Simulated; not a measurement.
# CsI: projected density of states

CsI in the cubic space group Pm3̄m, a = 4.567 Å. Calculated with the HSE06 functional (a plane-wave cutoff of 420 eV and 6 × 6 × 6 k-points). The curves are smoothed (Gaussian, σ = 0.17 eV). Zero is the top of the valence band. Much of the empty weight without a curve is what the projection leaves unassigned; part of that should be Cs 5d, which it lacks.

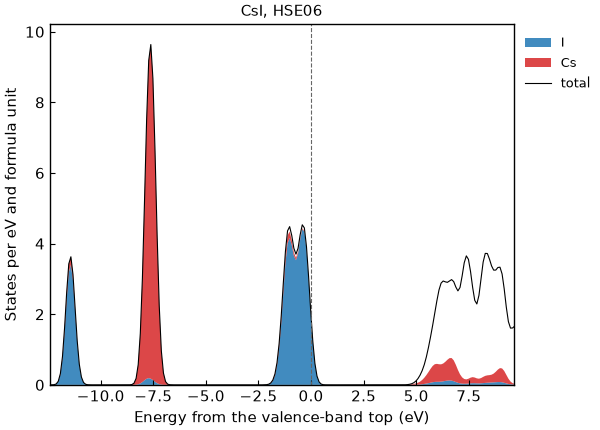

The uppermost 1 eV of the filled states is nearly all I 5p (97 %). The gap is 4.9 eV wide. The tallest filled peak in the plot stands near −7.6 eV and is almost purely Cs 5p (98 %).

Spin–orbit coupling is left out; it splits the Cs 5p level in two, over 1 eV apart.

Run time: 23 s on 2 threads of Intel Xeon 6975P-C (Granite Rapids), shared host (SCF and DOS, HSE06, CsI, 2 atoms, k-mesh 6×6×6, cutoff 420 eV).
